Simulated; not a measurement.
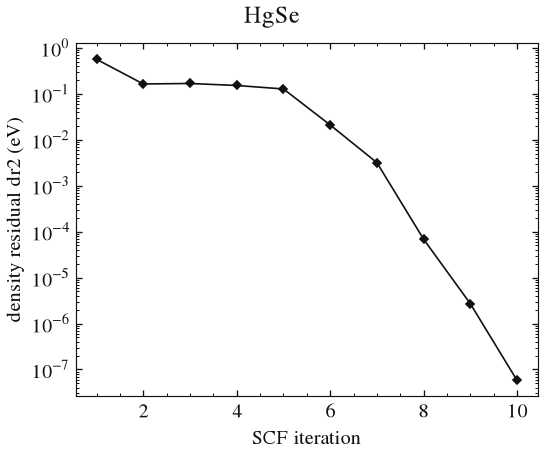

The plot shows the SCF iterations of a calculation: density residual dr2. The starting density is a sum of atomic densities corrected by a trained network.

HgSe (2 atoms in the cell), run with an electronic-structure code.

```
crystal:
  lattice:
    - [0.0, 3.0662296129, 3.0662296129]
    - [3.0662296129, 0.0, 3.0662296129]
    - [3.0662296129, 3.0662296129, 0.0]
  atoms:
    - { symbol: Hg, position: [0.0, 0.0, 0.0] }
    - { symbol: Se, position: [0.25, 0.25, 0.25] }
basis:
  ecutwfc: 420
kpoints:
  mp_grid: { grid: [1, 1, 1] }
hamiltonian:
  xc: pbe
scf:
  occupations: { method: gaussian, width: 0.1 }
  max_iter: 100
output:
  forces: true
  eigenvalues: true
  stress: true
```

Run as:
```bash
dft run input.yaml --threads 1 --pin off --max-ram 2560MiB --backend cpu --events-out ev --progress --plain --runs-dir out
```

Q: Was self-consistency reached?

A: It converged, after 10 iterations. The residual falls almost steadily, with no more than small rises or pauses.

Q: What is the residual at the start and at the end?

A: It starts near 0.6 and ends near 6 × 10⁻⁸ eV.

Q: Is anything amiss with this input?

A: The input holds a fault (one k-point for a small cell). The SCF closed all the same, which doesn't make the results meaningful for the real system.

Timing: the run behind this (2 atoms in its input) took 0.63 s (wall time) on one thread of Arm Neoverse V1. The host was shared, and the program was a development build.
